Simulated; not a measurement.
# F_N in GaN (P6_3mc), charge +2, part 2 of 2

Aim: the structure, spin and electronic states of F_N in GaN (P6_3mc) with charge +2. The model is a cell of 72 host atoms with 1 N taken out and 1 F put in.

Plane-wave PAW DFT, r2SCAN; relaxation and single points of a defect supercell at fixed charge in a uniform background.

So far: Starting point; Geometry, r2SCAN.

## Step 3: Single point

Level of this step: plane-wave PAW DFT, r2SCAN; single point of a charged defect supercell on the structure relaxed with r2SCAN; PAW set soft_1.

Defect states can disperse in a cell of this size, so the energy is taken again at a 2×2×2 shifted mesh, on the relaxed structure. This run also reports how far each state near the gap is spread.

The sampling is now a 2×2×2 shifted mesh.

Input file qp2.point/input.yaml:

```yaml
crystal:
  checkpoint: "../qp2.relax.run"
  host: checkpoint
total_charge: 2
basis:
  ecutwfc: 500
  xc_grid: 2
hamiltonian:
  xc: r2scan
  pseudopotentials: { kind: paw, paw: { folder: soft_1 } }
kpoints:
  mp_grid: { grid: [2, 2, 2], shift: [0.5, 0.5, 0.5] }
scf:
  occupations: { method: fermi_dirac, width: 0.01 }
  max_iter: 100
output:
  forces: true
  eigenvalues: true
  charged_corrections:
    epsilon: [5.83, 5.83, 6.02]
    static_epsilon: [10.1, 10.1, 11.19]
    defect_position: [0.555556, 0.444444, 0.437947]
  eigenstates: { localisation: true }
  populations: true
  band_densities: [{ bands: [v1, v1] }, { bands: [c1, c1] }]
  write_density: true
  write_potential: true
  volumetric_format: npy
  elf: true
checkpoint:
  read: "../qp2.relax.run"
  write: "../qp2.point.run"
  compress: false
  write_wavefunctions: false
  write_every: 100000
```

Run with:

```
dft run input.yaml --threads 4 --pin off --max-ram 15073MiB --backend cpu --events-out ev --progress --plain --runs-dir out
```

Numbers of over 12 decimals in the logs are rounded to 6 here.

What it wrote:

```text
[...]
crystal.checkpoint: the structure is that of <dir>, a `relax` run, at its step 9: its result, under r2scan at a charge of 2 e; 72 atoms read, 0 with a starting moment; crystal.structure_sha256 for this input is
[...]
Crystal: 72 atoms, lattice volume = 818.845 Å³
Basis set: ecut = 500 eV, 20899 PW (Γ), exchange–correlation on 144×144×160 points (8 copies of the dense FFT grid, shifted against one another)
Bands: 396, of which v1, the nominal top of the filled ones, is band 324 counted from 1 (323 counted from 0)
Symmetry: 1 space group operations
[...]
k-points: 4 of 8 (time reversal used)
[...]
Stability of the state it starts from, as read at its close in the unpolarized treatment: not read negative (Ritz values of 1 − χ₀K, real part plus size of imaginary part, from 1.0 to 1.3, by its mixing steps under no symmetry)
[...]
SCF iter   7: F=-150795.335204 eV  HF=-150795.335204 eV  |F-HF|=3.43e-8  |Δ(HF+E_count)|=   1.27e-8  Δρ=3.36e-6  dr2=7.27e-8  dr2_τ=9.06e-9  ethr=1.54e-11  ⟨swp⟩=8.5  Hψ=11540  notcnv=0
SCF 1 converged in 7 iterations: F = -150795.335204 eV  dr2 = 7.27e-8
[...]
SCF converged after 7 iterations
Free energy (F): -150795.335204 eV
[...]
Internal energy: -150795.335204 eV  (E = F + TS)
E sigma→0 (E₀):  -150795.335204 eV
Fermi energy:    10.853542 eV
[...]
--- Forces (eV/Å), atoms counted from 1 ---
  atom   1  Ga    -0.01080820     0.00077728     0.00577781
  atom   2  Ga     0.00734779    -0.00902509     0.00712604
  atom   3  N      0.01922673    -0.00642445     0.00171445
  [... 7 atoms left out ...]
  atom  11  N      0.02159668     0.02184506    -0.00100994
  [... 14 atoms left out ...]
  atom  26  Ga     0.01398517    -0.01457834     0.01214277
  atom  27  N      0.00589017    -0.01280622    -0.00342028
  [... 5 atoms left out ...]
  atom  33  Ga     0.00323832    -0.00263053    -0.00187147
  atom  34  Ga     0.00684317    -0.00802136    -0.00699921
  atom  35  F     -0.02344248     0.01390046    -0.01739320
  [... 4 atoms left out ...]
  atom  40  N     -0.00958757     0.00580626    -0.00475950
  [... 2 atoms left out ...]
  atom  43  N     -0.00432223    -0.02558793    -0.00254679
  [... 14 atoms left out ...]
  atom  58  Ga     0.02168684    -0.00690278     0.01129356
  [... 14 atoms left out ...]
  max |Σ_I F_I| component: 7.18e-3 eV/Å
[...]
F Makov-Payne    = n/a  (the rows are of the electrons' constant alone; dft place-levels tells what screens the charge)
[...]
--- Band table (eV) ---
[...]
[... further k-points left out ...]
--- Löwdin populations: 72 sites ---
  site symbol       q [e]
     0     Ga     12.1218
     1     Ga     12.1224
     2      N      5.8014
  [... 7 atoms left out ...]
    10      N      5.8013
  [... 14 atoms left out ...]
    25     Ga     12.0646
    26      N      5.8017
  [... 5 atoms left out ...]
    32     Ga     12.0711
    33     Ga     12.0658
    34      F      7.4131
  [... 4 atoms left out ...]
    39      N      5.8030
  [... 2 atoms left out ...]
    42      N      5.8013
  [... 14 atoms left out ...]
    57     Ga     12.0646
  [... 14 atoms left out ...]
  spilling = 0.001693 (of n_electrons = 648.000000)
--- Band densities, each state counted as filled ---
  window                                       electrons  max residual (eV)  cut levels
  bands: [v1, v1]                               2.000000            8.6e-10           0
  bands: [c1, c1]                               2.000000             1.9e-4           0
```

It took 3.3 min on 4 threads of Arm Neoverse V1, shared host; peak memory 7.2 GiB; 13 min of CPU time.

Under r2SCAN at a 2×2×2 shifted mesh the largest force component on this structure is 0.03 eV/Å.

States next to the filling edge at the first k-point, on the run's own zero (eigenstates.tsv). The participation number counts the atoms that a state is spread over, of 72; bands count from 0.

```
spin  band  energy (eV)  occupation  participation  largest share on  share
both   318        8.738        2.00           40.5               N72   0.05
both   319        8.828        2.00           39.9               N47   0.05
both   320        8.842        2.00           41.5               N63   0.05
both   321        8.902        2.00           37.6               N12   0.05
both   322        9.096        2.00           42.3               N51   0.04
both   323        9.160        2.00           38.3               N23   0.05
both   324       12.855        0.00           25.6               F35   0.12
both   325       13.499        0.00           50.5               F35   0.06
both   326       13.935        0.00           50.3              Ga26   0.05
both   327       14.031        0.00           56.5              Ga34   0.04
both   328       14.252        0.00           51.8              Ga33   0.06
```

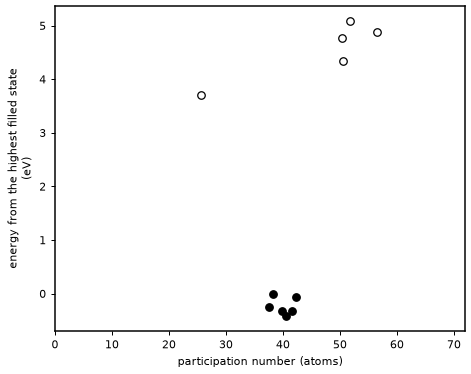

States next to the filling edge at the first k-point: energy against spread. Filled marks are occupied, open marks empty.

Under r2SCAN at the first k-point of a 2×2×2 shifted mesh, the highest filled state is spread over 38 of 72 atoms, and the lowest empty one, 3.69 eV above it, is spread over 26 of 72 atoms.

Valence electrons by atom (Löwdin), nearest atoms first, with the excess over far atoms of the same element, which can also hold differences between inequivalent host sites (the log counts sites from 0):

| atom | distance from the centre (Å) | electrons | excess |
| --- | --- | --- | --- |
| F35 | 0.03 | 7.413 | - |
| Ga26 | 2.18 | 12.065 | -0.064 |
| Ga58 | 2.19 | 12.065 | -0.064 |
| Ga34 | 2.19 | 12.066 | -0.063 |
| Ga33 | 2.26 | 12.071 | -0.058 |
| N11 | 3.18 | 5.801 | -0.004 |
| N43 | 3.18 | 5.801 | -0.004 |
| N40 | 3.18 | 5.803 | -0.003 |

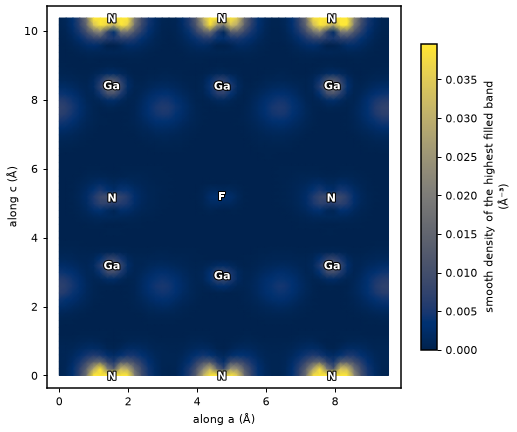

Smooth density of the highest filled band in the ac plane at fractional y = 0.444, through the centre, with atoms of Ga and N and F within 0.45 Å of it.

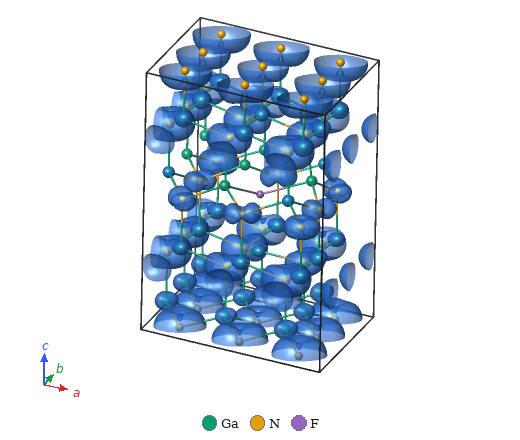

Surface of smooth density of the highest filled band = 0.0054 Å⁻³, which holds about 70 % of the integral of its size.

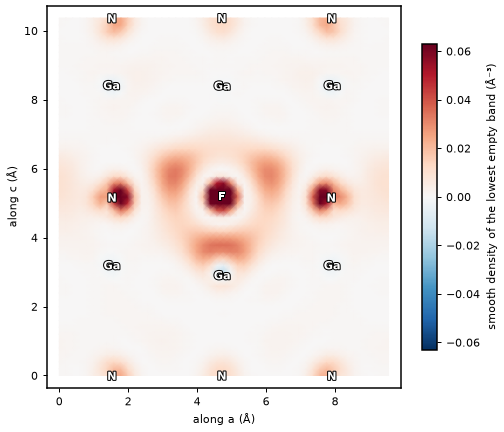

Smooth density of the lowest empty band in the ac plane at fractional y = 0.444, through the centre, with atoms of Ga and N and F within 0.45 Å of it.

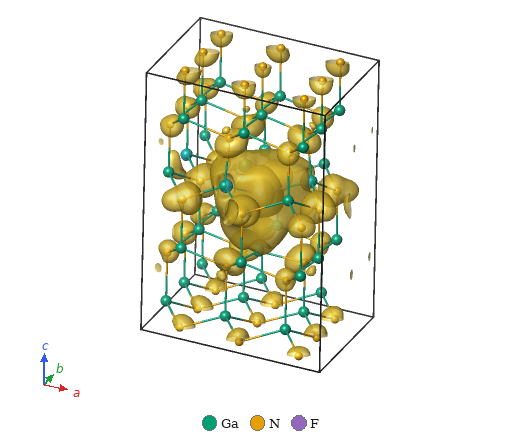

Surfaces of smooth density of the lowest empty band = ±0.0084 Å⁻³, which hold about 50 % of the integral of its size. The two colours are the two signs.

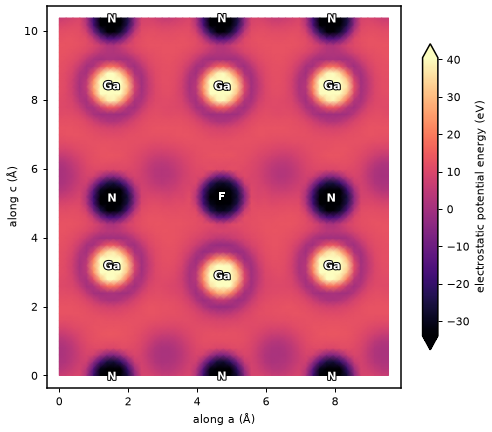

Electrostatic potential energy in the ac plane at fractional y = 0.444, through the centre, with atoms of Ga and N and F within 0.45 Å of it. With pseudopotentials it is smooth inside the atoms' cores, unlike the true potential.

From the caveats of place-levels on the r2SCAN run of this state at a 2×2×2 shifted mesh, each cut to its opening words:

- charge +2: it parts from the run at its places by a charge that spreads by about 2.1 Å along one vector (1.4 Å or more is wide), by its potential at epsilon [5.83, 5.83, [...]
- charge +2: its alignment with the host at atomic sites is doubtful: the mean over the far sites moves by -0.0774 eV from their farther parts to their nearer, more than [...]

## Step 4: Summary of results

| Item | Value |
| --- | --- |
| charge | +2 |
| total moment | none, the run has no spin polarisation |
| energy gained in the first finished relaxation of this state as set up | 3.53 eV, from the randomly displaced start |
| largest displacement from the ideal sites | 0.31 Å |
| neighbours of F35 | Ga 2.17, Ga 2.17, Ga 2.19, Ga 2.29, N 3.16, N 3.16, N 3.16, N 3.17, N 3.17, N 3.18, N 3.18, N 3.19, N 3.19, Ga 3.21 Å |
| move of F35 off its site | 0.03 Å |
| highest filled state at the first k-point | spread over 38 of 72 atoms |
| lowest empty state at the first k-point | 3.69 eV above it, spread over 26 of 72 atoms |

At charge +2 the cell relaxes by 3.53 eV from its start (a figure that depends in part on that start) in its first finished relaxation; after the last one (r2SCAN) atoms stand up to 0.31 Å from the ideal sites; at the first k-point the highest filled state is spread over 38 of 72 atoms and the lowest empty one lies 3.69 eV above it. place-levels (r2SCAN) holds charge +2 at 0 μB, and puts (+2/+1) at 2.28 eV (no change of the lowest state) above the valence top, with a gap of 2.35 eV. The energy fell by 3.534 eV from the randomly displaced start; against the sites as typed, Ga33 ends farthest off, by 0.31 Å, once the mean shift is taken out. Against a neutral run at the same places, place-levels reads the difference in charge as wide (2.14 Å where it is widest against the cell, wide from 1.43 Å); the carrier so read can be that of either run. Keep in mind: r2SCAN makes the gap too small and tends to spread out bound carriers.

[Logs are printed without paths, hosts, clocks, repeated set-up lines and the standing remarks that a program may print on its own settings, such as how far it seeks lower states.]

[Hosts, paths, dates, database ids (printed as entryN), source tags and the programs' standing remarks are cut or masked in the printed files.]

[A defect's name tells the site on which it was built; relaxed atoms can leave that site.]

[For some hosts the program warned that the k-mesh of the response run may be too coarse for force constants and the static dielectric constant; such warnings are not shown here.]
